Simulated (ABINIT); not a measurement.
# BaTe (Fm-3m): G0W0 in ABINIT against the bands in the self-energy, part 2 of 2

Aim: move the bands in the self-energy of a G0W0 run on BaTe (Fm-3m) over a wide range.

ABINIT 10.8.3; PBE and many-body steps on it, plane waves. Known limits of the many-body steps: not at the basis limit; exchange with frozen shells missing; no spin-orbit coupling; coarse k mesh.

So far. Step 2 (Screening, 2×2×2 mesh, 151 bands, screening to 176.9 eV): Local fields lower ε∞ by 17 %. On a Γ-centred mesh this coarse the value itself is usually too large, while a short band sum pulls it down. Step 5 (48 bands): The gap on the mesh goes from 1.54 eV to 2.57 eV, a correction of +1.03 eV.

The database entry behind the starting cell differs from later determinations by our own check (about 0.2 % short), so it need not match the best structure at ambient conditions.

### 6. 94 bands

Level of this step: G0W0 on PBE, plane waves, norm-conserving pseudopotentials (ABINIT).

run.abi

```
acell 3*1.0 Angstrom
rprim 
  -0.000000000000 3.493000000000 3.493000000000
  3.493000000000 -0.000000000000 3.493000000000
  3.493000000000 3.493000000000 -0.000000000000
ntypat 2
znucl 56 52
natom 2
typat 1 2
xred 
  0.000000000000 0.000000000000 0.000000000000
  0.500000000000 0.500000000000 0.500000000000
pp_dirpath "pseudos"
pseudos "Ba.upf, Te.upf"
ecut 34
ngkpt 2 2 2
nshiftk 1
shiftk 0 0 0
kptopt 1
chksymbreak 0
istwfk *1
occopt 1
irdwfk 1
optdriver 4
nband 94
gwcalctyp 0
ecutsigx 34
symsigma 1
nkptgw 2
kptgw 
  0.0000000000 0.0000000000 0.0000000000
  0.5000000000 0.5000000000 0.0000000000
bdgw 
  11 17
  12 15
ecuteps 6.5
irdscr 1
ppmodel 1
indata_prefix "in"
outdata_prefix "out"
tmpdata_prefix "tmp"
```

Run with:

```bash
$ OMP_NUM_THREADS=1 mpirun -n 4 abinit run.abi > log
```

The log of the run:

```text
.Version 10.8.3 of ABINIT. v10.8.2 released Aug 2026.

 Symmetries : space group Fm -3 m (#225); Bravais cF (face-center cubic)
[... echo of the input left out ...]
== DATASET  1 ==================================================================
-   mpi_nproc: 4, omp_nthreads: 1 (-1 if OMP is not activated)

--- !DatasetInfo
iteration_state: {dtset: 1, }
dimensions: {natom: 2, nkpt: 3, mband: 94, nsppol: 1, nspinor: 1, nspden: 1, mpw: 5577, }
cutoff_energies: {ecut:  34.0, pawecutdg:  -1.0, }
[...]
Band     E0 <VxcDFT>   SigX SigC(E0)      Z dSigC/dE  Sig(E)    E-E0       E
[...]
14   5.177  -7.544  -3.643  -3.458   0.817  -0.224  -7.182   0.361   5.538
       15   8.114 -10.441  -5.557  -3.786   0.810  -0.235  -9.552   0.889   9.003

== END DATASET(S) ==============================================================
================================================================================

 -outvars: echo values of variables after computation  --------
           etotal      0.0000000000E+00
            nband          94
             nkpt           3
          spgroup         225
 [... the other variables as echoed above ...]

 Calculation completed.
```

The job ended after 21 s (4 MPI ranks of Arm Neoverse N1, shared host; peak memory 0.86 GiB).

Numbers from this step:

| Quantity | Value |
| --- | --- |
| G0W0 gap on the points computed | 2.708 eV |
| starting gap on the mesh | 1.541 eV |
| k of the valence top | 0, 0, 0 |
| k of the conduction bottom | 0.5, 0.5, 0 |
| least direct G0W0 gap on the computed points | 3.08 eV |

Against the run before, the gap moves by +0.137 eV.

### 7. 151 bands

run.abi, as its differences from that of step 6:

```diff
@@ -24,3 +24,3 @@
 optdriver 4
-nband 94
+nband 151
 gwcalctyp 0
```

The log of the run:

```text
.Version 10.8.3 of ABINIT. v10.8.2 released Aug 2026.

 Symmetries : space group Fm -3 m (#225); Bravais cF (face-center cubic)
[... echo of the input left out ...]
== DATASET  1 ==================================================================
-   mpi_nproc: 4, omp_nthreads: 1 (-1 if OMP is not activated)

--- !DatasetInfo
iteration_state: {dtset: 1, }
dimensions: {natom: 2, nkpt: 3, mband: 151, nsppol: 1, nspinor: 1, nspden: 1, mpw: 5577, }
cutoff_energies: {ecut:  34.0, pawecutdg:  -1.0, }
[...]
Band     E0 <VxcDFT>   SigX SigC(E0)      Z dSigC/dE  Sig(E)    E-E0       E
[...]
14   5.177  -7.544  -3.643  -3.529   0.816  -0.225  -7.240   0.303   5.480
       15   8.114 -10.441  -5.557  -3.926   0.808  -0.237  -9.666   0.775   8.889

== END DATASET(S) ==============================================================
================================================================================

 -outvars: echo values of variables after computation  --------
           etotal      0.0000000000E+00
            nband         151
             nkpt           3
          spgroup         225
 [... the other variables as echoed above ...]

 Calculation completed.
```

Wall time 29 s (4 MPI ranks); peak memory 0.99 GiB.

Numbers from this step:

- G0W0 gap on the points computed: 2.762 eV
- starting gap on the mesh: 1.541 eV
- k of the valence top: 0, 0, 0
- k of the conduction bottom: 0.5, 0.5, 0
- least direct G0W0 gap on the computed points: 3.128 eV

Against the run before, the gap moves by +0.054 eV.

### 8. The runs together

Times are wall times on 4 MPI ranks of Arm Neoverse N1, shared host, good to a factor of about two. A run's time includes the screening step that it read.

| run | mesh | bands | screening cutoff (eV) | DFT gap (eV) | gap on the mesh (eV) | direct (eV) | ε∞ used | time |
| --- | --- | --- | --- | --- | --- | --- | --- | --- |
| 21 bands | 2×2×2 | 21 | 176.9 | 1.541 | 2.304 | 2.774 | 11.87 | 27 s |
| 25 bands | 2×2×2 | 25 | 176.9 | 1.541 | 2.495 | 2.904 | 11.87 | 27 s |
| 48 bands | 2×2×2 | 48 | 176.9 | 1.541 | 2.571 | 2.957 | 11.87 | 31 s |
| 94 bands | 2×2×2 | 94 | 176.9 | 1.541 | 2.708 | 3.080 | 11.87 | 39 s |
| 151 bands | 2×2×2 | 151 | 176.9 | 1.541 | 2.762 | 3.128 | 11.87 | 48 s |

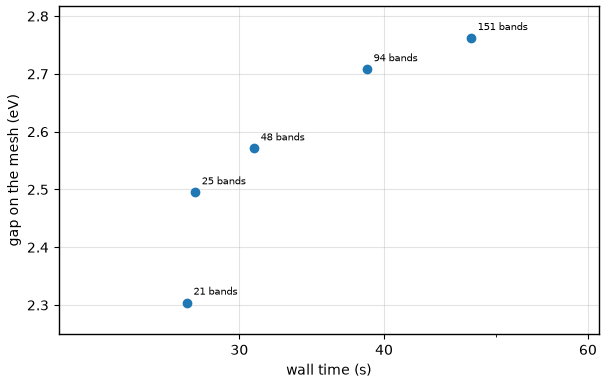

Result against wall time.

### 9. Summary of results

```yaml
21_bands: 2.304 eV
25_bands: 2.495 eV
48_bands: 2.571 eV
94_bands: 2.708 eV
151_bands: 2.762 eV
known_limits: not at the basis limit; exchange with frozen shells missing; no spin-orbit coupling; coarse k mesh
```

**Reading.** The setting moved: bands in the self-energy. From 21 bands to 151 bands the gap moves by +0.46 eV. The last step still moves it by +0.054 eV. Bands and screening cutoff are coupled, so a series along one setting does not show full convergence. Bands and cutoff are finite, so the gap is not at the basis limit. The miss can reach some tenths of an eV and take either sign; the mesh is an error of its own. In the G0W0 runs levels were corrected at 2 k points alone, so a gap called «on the mesh» is the least over those, and an edge elsewhere would be missed. The 2×2×2 mesh is coarse for this cell, which bears on the long-range parts of exchange and screening. The norm-conserving file of at least one element keeps a d shell over frozen s and p shells of the same row. Exchange with those shells is missing from the self-energy, an error of 0.3 to 0.9 eV in cases checked, whose sign depends on which edge lies on those atoms. The many-body steps are scalar-relativistic: spin-orbit coupling is not in them.

[Paths, hosts, dates, memory and timing lines, banners, echoed tables and standing remarks are left out of the program output.]

[Logs are printed without paths, hosts, clocks, repeated set-up lines and the standing remarks that a program may print on its own settings, such as how far it seeks lower states.]

[Runs of the session that timed out or met a known fault of the program may be left out.]

[Hosts, paths, dates, database ids (printed as entryN), source tags and the programs' standing remarks are cut or masked in the printed files.]

[G0W0 gaps are taken among the corrected bands and points alone; a level outside them can change the order at an edge.]

[Where the unnamed code stands beside ABINIT at settings called matched, ABINIT's density can come from a denser mesh and the files from another edition; pairs whose starting gaps differed by over 0.03 eV were left out, so agreement reads better than it is.]
